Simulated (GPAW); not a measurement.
## Electronic structure of SnN₂F₂ in real space

Input

```
from ase import Atoms
from ase.dft.bandgap import bandgap
from ase.io import write
from ase.units import Bohr, GPa
from gpaw import GPAW, PW
from gpaw.elf import elf_from_dft_calculation

atoms = Atoms(['Sn', 'F', 'F', 'N', 'N'],
              cell=[[4.397039, -2.647013, 0.0],
                    [4.397039, 2.647013, 0.0],
                    [-1.252948, 0.0, 3.52112]],
              scaled_positions=[[0.0, 0.0, 0.0],
                                [0.172356, 0.172356, 0.636529],
                                [0.827644, 0.827644, 0.363471],
                                [0.461994, 0.461994, 0.093931],
                                [0.538006, 0.538006, 0.906069]],
              pbc=True)

calc = GPAW(mode=PW(800),
            xc='PBE',
            kpts={'size': (6, 6, 8), 'gamma': True},
            occupations={'name': 'methfessel-paxton', 'order': 0, 'width': 0.01},
            nbands=33,
            convergence={'density': 1e-05, 'energy': 1e-05},
            maxiter=150,
            txt='gpaw.txt')
atoms.calc = calc
energy = atoms.get_potential_energy()
forces = atoms.get_forces()
stress = atoms.get_stress()
calc.write('gs.gpw')
write('result.traj', atoms)
print(f'Energy: {energy:.6f} eV')
print('Forces (eV/A):')
print(forces.round(4))
print('Stress (GPa):', (stress / GPa).round(3))
print('Fermi level:', round(calc.get_fermi_level(), 4), 'eV')
print(f'Gap: {bandgap(calc)[0]:.4f} eV, direct: {bandgap(calc, direct=True)[0]:.4f} eV')

# fields on the real-space grid
write('density.cube', atoms, data=calc.get_pseudo_density() * Bohr**3)
write('potential.cube', atoms, data=calc.get_electrostatic_potential())
write('elf.cube', atoms, data=elf_from_dft_calculation(calc).data)
```

Run with:

```sh
OMP_NUM_THREADS=1 python run.py
```

Below, planes, directions and counts refer to the conventional cell (a = 8.79 Å, b = 5.29 Å, c = 3.74 Å, α = 90.00°, β = 109.59°, γ = 90.00°).

Space group C2/m; a structure from a database of computed crystals, not necessarily the ambient phase; not relaxed (largest force 1.6 eV/Å); computed pressure about 4 GPa in this cell.

The calculation used Kohn-Sham DFT of a periodic cell, PBE, GPAW PAW data sets (gpaw-data 1.2.1) (GPAW 26.7.0).

In a PAW calculation such maps are meaningful between the atoms, not at the nuclei.

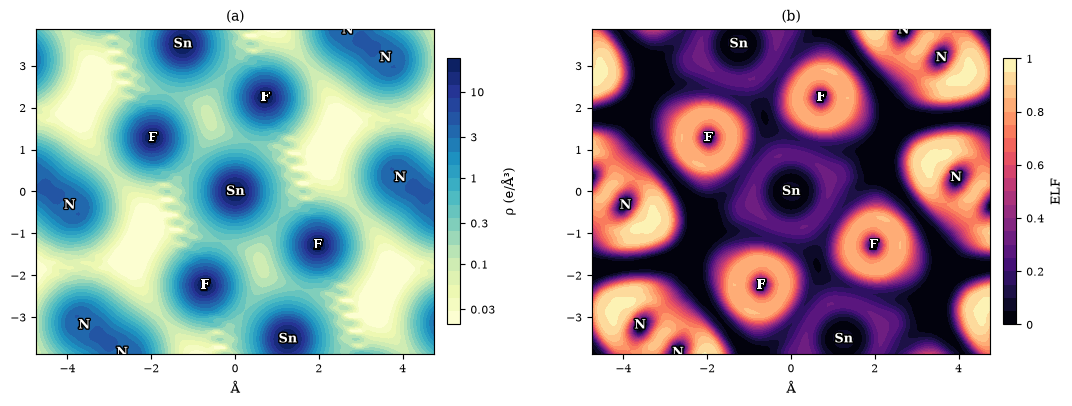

Figure 1. (a) valence electron density; (b) electron localisation function on the (010) plane of the conventional cell.

Question: What do the fields say about this system?

Answer: Atoms in the plane: Sn, F and N. N–N (1.12 Å): the density is about 4.5 e/Å³ at the midpoint; the ELF peaks at about 0.85 between the atoms (inside overlapping PAW spheres, so only a guide): a multiple bond. Sn–F (2.35 Å): ρ at the midpoint is about 0.35 e/Å³; the ELF is about 0.15 at the midpoint: no shared electron pair shows on this line. The density dies away to nearly zero in the voids. The ELF also peaks beside N and F, away from the bonds: lone-pair regions.

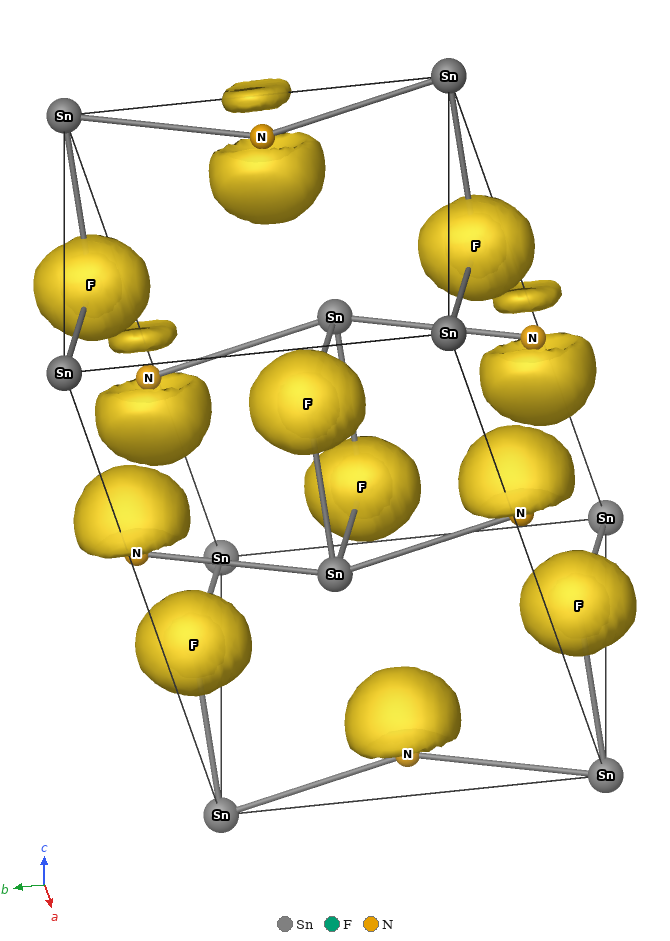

Figure 2. Isosurface of the ELF at 0.8 (yellow), seen at an oblique angle. Core shells and regions of very low density are left out. Sticks mark near contacts.

Question: Where are the electrons localised?

Answer: At this value the surface marks out two regions between bonded N–N atoms (shared pairs), four lobes on N, pointing away from the bonds (lone pairs) and four regions wrapped around F (the valence shell of each), counted in one cell of 10 atoms. Regions shared between cells count once.

Question: Metal or insulator at this level of theory?

Answer: It is gapped, with a Kohn–Sham gap of 0.96 eV on the k-point mesh (the band edges may lie off the mesh, which would make the gap smaller).

The GPAW run behind this (5 atoms in its input) took 79 s of wall time on one thread of AMD EPYC 9R45 (Zen 5). The host was shared with other jobs.
